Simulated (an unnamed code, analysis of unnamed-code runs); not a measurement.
# LiF (Fm-3m):In_Li, thermodynamic levels from a 64-atom cell

Aim: at which Fermi levels does In_Li in LiF (Fm-3m) change its charge? The model is a cell of 64 host atoms with 1 Li taken out and 1 In put in.

Main program and level: unnamed code; place-levels on PBE runs: charge-transition levels and formation energies with image-charge correction and potential alignment at the atomic sites.

### Step 1. Set-up

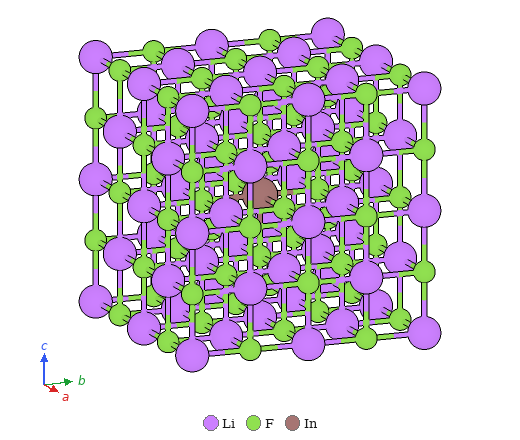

The starting structure, seen slightly off an axis (lithium purple, fluorine green, indium brown). Some periodic images of atoms are drawn too.

The cell holds 64 atoms: 31 Li, 32 F and 1 In. Its edges and angles: a = 8.135 Å, b = 8.135 Å, c = 8.135 Å, α = 90.0°, β = 90.0°, γ = 90.0°. It derives from LiF (space group Fm-3m). Nearest the centre at fractional (0.500, 0.500, 0.500): In57 at 0.00 Å, F31 at 2.03 Å, F61 at 2.03 Å, F53 at 2.03 Å, F63 at 2.03 Å, F62 at 2.03 Å, F46 at 2.03 Å, Li12 at 2.88 Å.

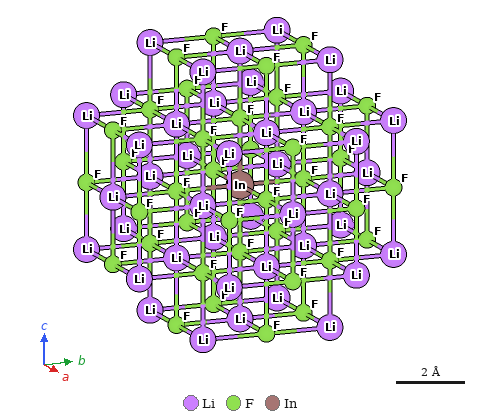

The atoms within 5 Å of the centre.

As a file:

```xyz
64
Lattice="8.1350 0.0000 0.0000 0.0000 8.1350 0.0000 0.0000 0.0000 8.1350" Properties=species:S:1:pos:R:3 pbc="T T T"
Li    0.0000    0.0000    0.0000
Li    0.0000    2.0337    2.0337
Li    2.0337    0.0000    2.0337
Li    2.0337    2.0337    0.0000
F     0.0000    0.0000    2.0337
F     0.0000    2.0337    0.0000
F     2.0337    0.0000    0.0000
F     2.0337    2.0337    2.0337
Li    0.0000    0.0000    4.0675
Li    0.0000    2.0337    6.1012
Li    2.0337    0.0000    6.1012
Li    2.0337    2.0337    4.0675
F     0.0000    0.0000    6.1012
F     0.0000    2.0337    4.0675
F     2.0337    0.0000    4.0675
F     2.0337    2.0337    6.1012
Li    0.0000    4.0675    0.0000
Li    0.0000    6.1012    2.0337
Li    2.0337    4.0675    2.0337
Li    2.0337    6.1012    0.0000
F     0.0000    4.0675    2.0337
F     0.0000    6.1012    0.0000
F     2.0337    4.0675    0.0000
F     2.0337    6.1012    2.0337
Li    0.0000    4.0675    4.0675
Li    0.0000    6.1012    6.1012
Li    2.0337    4.0675    6.1012
Li    2.0337    6.1012    4.0675
F     0.0000    4.0675    6.1012
F     0.0000    6.1012    4.0675
F     2.0337    4.0675    4.0675
F     2.0337    6.1012    6.1012
Li    4.0675    0.0000    0.0000
Li    4.0675    2.0337    2.0337
Li    6.1012    0.0000    2.0337
Li    6.1012    2.0337    0.0000
F     4.0675    0.0000    2.0337
F     4.0675    2.0337    0.0000
F     6.1012    0.0000    0.0000
F     6.1012    2.0337    2.0337
Li    4.0675    0.0000    4.0675
Li    4.0675    2.0337    6.1012
Li    6.1012    0.0000    6.1012
Li    6.1012    2.0337    4.0675
F     4.0675    0.0000    6.1012
F     4.0675    2.0337    4.0675
F     6.1012    0.0000    4.0675
F     6.1012    2.0337    6.1012
Li    4.0675    4.0675    0.0000
Li    4.0675    6.1012    2.0337
Li    6.1012    4.0675    2.0337
Li    6.1012    6.1012    0.0000
F     4.0675    4.0675    2.0337
F     4.0675    6.1012    0.0000
F     6.1012    4.0675    0.0000
F     6.1012    6.1012    2.0337
In    4.0675    4.0675    4.0675
Li    4.0675    6.1012    6.1012
Li    6.1012    4.0675    6.1012
Li    6.1012    6.1012    4.0675
F     4.0675    4.0675    6.1012
F     4.0675    6.1012    4.0675
F     6.1012    4.0675    4.0675
F     6.1012    6.1012    6.1012
```

The host's dielectric constants go in as inputs: 2.05 for the electrons alone, 11.08 with the ions, from a response run on this crystal (DFPT, PBE) at that run's own cell.

The cell's shortest repeat is 8.1 Å.

### Step 2. What was run first

Levels follow from differences of total energies between charge states, each relaxed by itself.

Each atom starts 0.05 Å or so off its site in a random direction: a symmetric start keeps its symmetry, and would miss off-centre moves and Jahn–Teller distortions. Forces are taken at the zone centre alone. The cell holds 1 electron fewer than the neutral one, with a uniform background that keeps it neutral on the whole. The electron count is odd, so at least one spin is unpaired; this run locks the moment at 1 μB.

The sampling was tested on the host first: at the k-points planned (1x1x1 Gamma-centred) its energy lies 0.003 eV an atom from the dense-mesh value, under the bound of 0.02 eV set for this test; that bounds the host's error, not the defect's.

One of the inputs; charge, spin and start change from state to state.

qp1_M1.relax_smeared/input.yaml reads:

```yaml
crystal:
  lattice:
    - [4.06748282, 0.0, 0.0]
    - [0.0, 4.06748282, 0.0]
    - [0.0, 0.0, 4.06748282]
  atoms:
    - { symbol: Li, position: [0.0, 0.0, 0.0] }
    - { symbol: Li, position: [0.0, 0.5, 0.5] }
    - { symbol: Li, position: [0.5, 0.0, 0.5] }
    - { symbol: Li, position: [0.5, 0.5, 0.0] }
    - { symbol: F, position: [0.0, 0.0, 0.5] }
    - { symbol: F, position: [0.0, 0.5, 0.0] }
    - { symbol: F, position: [0.5, 0.0, 0.0] }
    - { symbol: F, position: [0.5, 0.5, 0.5] }
  supercell: [2, 2, 2]
  defects: [{ substitution: { at: 56, symbol: In } }]
total_charge: 1
basis:
  ecutwfc: 420
  xc_grid: 2
hamiltonian:
  xc: pbe
kpoints:
  mp_grid: { grid: [1, 1, 1] }
magnetization:
  spin_polarized: true
  initial_magnetization: 1
  spin_locking: { lock_magnetization: hard }
scf:
  occupations: { method: fermi_dirac, width: 0.01 }
  max_iter: 60
output:
  forces: true
  charged_corrections: { epsilon: 2.05, static_epsilon: 11.08 }
relax:
  f_tol: 0.01
  max_steps: 80
  random_displacement: { amplitude: 0.05, seed: 3118 }
checkpoint:
  write: "../qp1_M1.relax_smeared.run"
  compress: false
  write_wavefunctions: true
  write_every: 100000
```

Launch:

```bash
$ dft run input.yaml --threads 4 --pin off --max-ram 7536MiB --backend cpu --events-out ev --progress --plain --runs-dir out
```

The run of this state that the levels use, under PBE:

qp1_M1.point/input.yaml reads:

```yaml
crystal:
  checkpoint: "../qp1_M1.relax_smeared.run"
  host: checkpoint
total_charge: 1
basis:
  ecutwfc: 420
  xc_grid: 2
hamiltonian:
  xc: pbe
kpoints:
  mp_grid: { grid: [1, 1, 1] }
magnetization:
  spin_polarized: true
  initial_magnetization: 1
  spin_locking: { lock_magnetization: hard }
scf:
  occupations: { method: fermi_dirac, width: 0.01 }
  max_iter: 60
output:
  forces: true
  eigenvalues: true
  charged_corrections:
    epsilon: 2.05
    static_epsilon: 11.08
    defect_position: [0.5, 0.5, 0.5]
  eigenstates: { localisation: true }
  populations: true
  efg: {}
  band_densities: [{ bands: [v1, v1] }, { bands: [c1, c1] }]
  write_density: true
  write_potential: true
  volumetric_format: npy
checkpoint:
  read: "../qp1_M1.relax_smeared.run"
  write: "../qp1_M1.point.run"
  compress: false
  write_wavefunctions: false
  write_every: 100000
```

Relaxations under PBE at the zone centre alone; times on 4 threads of Arm Neoverse V2, shared host:

```
charge  moment (μB)  occupations    outcome  steps  largest displacement against the far atoms (Å)  time
     0            0  fermi-dirac  converged      8                                            0.48  18 s
    +1            1  fermi-dirac  converged      5                                            0.19  22 s
```

Single points under PBE at the zone centre alone; times on 4 threads of Arm Neoverse V2, shared host:

```
charge  moment (μB)  occupations    outcome   time
     0            0  fermi-dirac  converged  2.3 s
    +1            1  fermi-dirac  converged   10 s
```

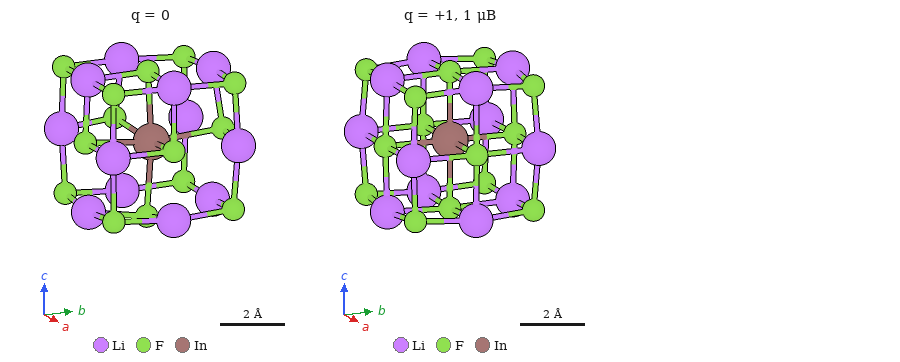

The structures near the centre after relaxation with PBE, by charge.

Distances (Å) from In57 to the nearest atoms after relaxation with PBE:

```
charge  moment (μB)      1.      2.      3.      4.      5.      6.
     0            0  F 2.35  F 2.35  F 2.35  F 2.37  F 2.37  F 2.37
    +1            1  F 2.22  F 2.22  F 2.22  F 2.22  F 2.22  F 2.22
```

### Step 3. place-levels, PBE

A charged cell interacts with its images and the background, and its potential has another zero than the host's. place-levels removes the first by a point-charge model, screened by the static dielectric constant since the ions have relaxed around the charge, and the second by comparing potentials at atoms far from the defect.

The host is a run of the defect-free crystal in the same cutoffs, grids and k-points, so that basis and sampling errors cancel in part in the differences. The host is run in a cell of 8 atoms on a matching mesh. Its band edges are searched through the zone by a band path, so the gap is smaller than, or equal to, that on the mesh. Chemical potentials are energies per atom of Li (bcc) and In (body-centred tetragonal), run with the same functional and cutoff.

levels.point.yaml reads:

```yaml
host:
  run: host.point.run
states: [q0.point.run, qp1_M1.point.run]
geometry_from:
  q0.point.run: q0.relax_smeared.run
  qp1_M1.point.run: qp1_M1.relax_smeared.run
chemical_potentials:
  Li:
    energy: -204.685469
    dataset: "<sha256 of the dataset>"
  In:
    energy: -5597.845735
    dataset: "<sha256 of the dataset>"
epsilon: 2.05
static_epsilon: 11.08
vertical:
  - { from: qp1_M1.point.run, to: qp1_M1.point_neutral.run }
```

Launch:

```bash
$ dft place-levels levels.point.yaml -- --threads 4 --pin off --max-ram 7536MiB
```

Numbers of over 12 decimals in the logs are rounded to 6 here.

Log:

```text
[... repeated set-up lines and file paths are left out, and long positions are rounded to six places ...]
(+1/0) 4.455 eV above the valence edge, 4.373 eV under the conduction edge
formation energy of charge +1: +1.804 eV with the Fermi level at the valence edge
formation energy of charge 0: +6.259 eV with the Fermi level at the valence edge
vertical +1 to 0: no energy, since no alignment is typed
  the change from vertical[0].from (qp1_M1.point.run) to vertical[0].to (qp1_M1.point_neutral.run): by its potential at epsilon 2.05 it stands at 0.500 0.501 0.500, with an rms radius of about 2.0 Å (1.1 1.1 1.1 Å across the planes of the cell's vectors); [...]
  edges by pbe, gap 8.827 eV; the host is sampled to repeats of 8.13 Å
  the defect's cells are sampled to repeats of 8.13 Å, like sampling
  charge +1: -37909.3787 eV with its correction of +0.781 eV, at epsilon 11.08, aligned at sites: +0.5540 eV, mean over 37 atomic sites at or beyond 4.07 Å from the defect at [0.5000, 0.5000, 0.5000], with +0.000000 for the charge's moments and without [...]
  charge 0: +0.000 eV for its dipole among its images, +0.162 omitted
  of states[1] (qp1_M1.point.run): its only k-point is the zone centre, where a defect's energies can be off by tenths of an eV or more: see "From the zone centre to a mesh" in the quickstart; [...]
  of states[0] (q0.point.run): its only k-point is the zone centre, where a defect's energies can be off by tenths of an eV or more: see "From the zone centre to a mesh" in the quickstart; [...]
  of vertical[0].from (qp1_M1.point.run): its only k-point is the zone centre, where a defect's energies can be off by tenths of an eV or more: see "From the zone centre to a mesh" in the quickstart; stability_check_not_made
  of vertical[0].to (qp1_M1.point_neutral.run): its only k-point is the zone centre, where a defect's energies can be off by tenths of an eV or more: see "From the zone centre to a mesh" in the quickstart
```

The job ended after 0.18 s (4 threads of Arm Neoverse V2, shared host).

Levels between the charges placed, in eV above the valence top:

```
     gap (eV)  (+1/0)
PBE      8.83    4.45
```

Corrections by state:

```
charge  moment (μB)  image terms and alignment (eV)  band filling (eV)  ε used  over the lowest of its charge, as the program ranks them, band filling apart (eV)
    +1          1.0                           0.781                  -   11.08                                                                              0.000
     0          0.0                           0.000                  -       -                                                                              0.000
```

The charged structures listed were also run neutral, and place-levels reads from each pair, by the potential or the spins, how wide the charge is by which they differ; that can be the carrier of either run.

```
charge  rms radius (Å)  spread where it is widest against the cell (Å)  wide from (Å)  reading
    +1             2.0                                            1.14           1.41   narrow
```

The neutral runs of these pairs need not share the spin of the lowest neutral state, and very wide values only mean spread over the cell.

From the program's caveats on the states, each cut to its opening words:

- charge +1 (1 μB), 0: its only k-point is the zone centre, where a defect's energies can be off by tenths of an eV or more
- charge +1 (1 μB): its alignment with the host at atomic sites is doubtful: the mean over the far sites moves by -0.0588 eV from their farther parts to their nearer, more than [...]
- charge +1 (1 μB): flagged: stability check not made
- charge 0: its alignment with the host at atomic sites is doubtful: the mean over the far sites moves by -0.0838 eV from their farther parts to their nearer, more than [...]
- charge 0: the far atoms show a dipole or second moment of the defect's charge, for which the correction takes or leaves out 0.162 eV: further moments aren't read, and [...]

The host's formation energy from the elements is -2.946 eV per atom; it sets how far the chemical potentials can move.

Limit set by the element alone; other compounds of these elements are not counted. Chemical potentials from the elements' reference states: F 0.00 eV, Li -5.89 eV, In 0.00 eV. Formation energies (F-rich), with the Fermi level at the valence top and at the conduction bottom (gap 8.83 eV):

```
charge  at valence top (eV)  at conduction bottom (eV)  correction included (eV)
    +1                -4.09                       4.74                      0.78
     0                 0.37                       0.37                      0.00
```

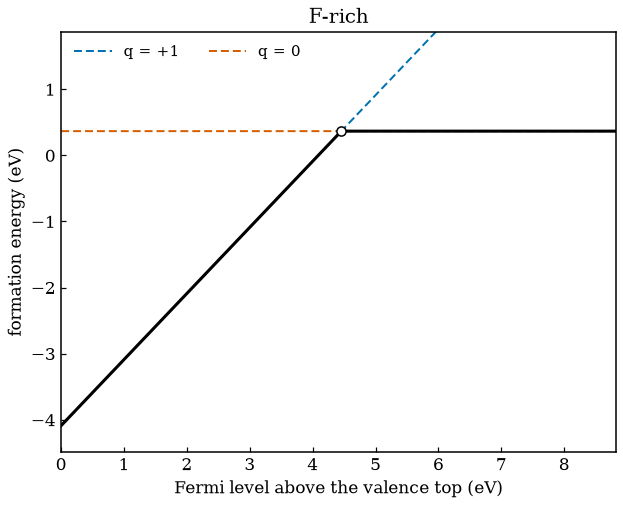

Formation energy against Fermi level; the thick line follows the lowest charge state and circles mark the transition levels.

Limit set by the element alone; other compounds of these elements are not counted. Chemical potentials from the elements' reference states: Li 0.00 eV, F -5.89 eV, In 0.00 eV. Formation energies (Li-rich), with the Fermi level at the valence top and at the conduction bottom (gap 8.83 eV):

```
charge  at valence top (eV)  at conduction bottom (eV)  correction included (eV)
    +1                 1.80                      10.63                      0.78
     0                 6.26                       6.26                      0.00
```

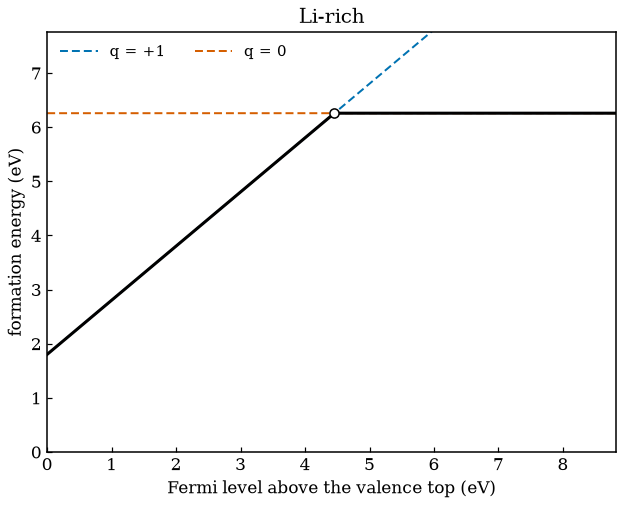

Formation energy against Fermi level; the thick line follows the lowest charge state and circles mark the transition levels.

### Step 4. What a wrong or other choice does

The levels are placed again with one choice changed, to see how much they rest on it.

levels.try0.yaml is levels.point.yaml with these lines changed:

```diff
-epsilon: 2.05
-static_epsilon: 11.08
+epsilon: 500.0
+static_epsilon: 500.0
```

Launch:

```bash
$ dft place-levels levels.try0.yaml -- --threads 4 --pin off --max-ram 7536MiB
```

Log:

```text
(+1/0) 4.602 eV above the valence edge, 4.225 eV under the conduction edge
formation energy of charge +1: +1.656 eV with the Fermi level at the valence edge
formation energy of charge 0: +6.259 eV with the Fermi level at the valence edge
vertical +1 to 0: no energy, since no alignment is typed
  edges by pbe, gap 8.827 eV; the host is sampled to repeats of 8.13 Å
[... the lines on each state left out ...]
```

Run time: 0.18 s. Hardware: 4 threads of Arm Neoverse V2, shared host.

The change: a very large dielectric constant, which removes the point-charge term and changes the alignment.

Levels in eV above the valence top; the changed ones are not the defect's:

```
           gap (eV)  (+1/0)
  changed      8.83    4.60
as set up      8.83    4.45
```

The largest shift is 0.15 eV.

### Step 5. A changed set-up

The levels are placed again with one choice changed, to see how much they rest on it.

levels.try1.yaml is levels.point.yaml with these lines changed:

```diff
-epsilon: 2.05
-static_epsilon: 11.08
+epsilon: 1.0001
+static_epsilon: 1.0001
```

Launch:

```bash
$ dft place-levels levels.try1.yaml -- --threads 4 --pin off --max-ram 7536MiB
```

Log:

```text
(+1/0) 2.936 eV above the valence edge, 5.892 eV under the conduction edge
formation energy of charge +1: +3.323 eV with the Fermi level at the valence edge
formation energy of charge 0: +6.259 eV with the Fermi level at the valence edge
vertical +1 to 0: no energy, since no alignment is typed
  edges by pbe, gap 8.827 eV; the host is sampled to repeats of 8.13 Å
[... the lines on each state left out ...]
```

It took 0.17 s on 4 threads of Arm Neoverse V2, shared host.

The change: no screening of the image charge.

Levels in eV above the valence top; the changed ones are not the defect's:

```
           gap (eV)  (+1/0)
  changed      8.83    2.94
as set up      8.83    4.45
```

The largest shift is 1.52 eV.

### Step 6. Summary of results

```json
{
  "gap of the host": "8.83 eV (PBE)",
  "level (plus 1/0)": "4.45 eV above the valence top",
  "lowest of the charges placed, just above the valence top (0.02 eV)": "+1",
  "lowest of the charges placed, just below the conduction bottom (0.02 eV)": "0",
  "lowest formation energy at mid-gap of the charges run, F-rich": "0.33 eV",
  "lowest formation energy at mid-gap of the charges run, Li-rich": "6.22 eV"
}
```

In words: Of the charges placed (0 and +1), the lowest changes at 4.45 eV (+1/0) above the valence top, in a gap of 8.83 eV. Charges above +1 and below 0 were not placed, so these runs say nothing of levels that involve them. States placed: +1 at 1 μB; 0 at 0 μB. Other spin states or structures, where not listed, weren't placed. In is taken at its element; compounds, which aren't counted here, bound the chemical potentials and would shift these formation energies. The program doubts the alignment of potentials for at least one state, a sign that the cell is small. What this leaves open: sampling at the zone centre alone can move energies of charged and open-shell states by tenths of an eV or more in cells of this size; the images are only 8.1 Å apart; PBE makes the gap too small and tends to spread out bound carriers; where a gas molecule sets a chemical potential or the host's formation energy, its binding is uncorrected; spin–orbit coupling, which can matter with heavy atoms, is left out.

[Logs are printed without paths, hosts, clocks, repeated set-up lines and the standing remarks that a program may print on its own settings, such as how far it seeks lower states.]

[Hosts, paths, dates, database ids (printed as entryN), source tags and the programs' standing remarks are cut or masked in the printed files.]

[Where a table of states has a column of steps, it counts the stored structures, which are thinned; the runs took as many ionic steps or more.]

[A defect's name tells the site on which it was built; relaxed atoms can leave that site.]

[For some hosts the program warned that the k-mesh of the response run may be too coarse for force constants and the static dielectric constant; such warnings are not shown here.]
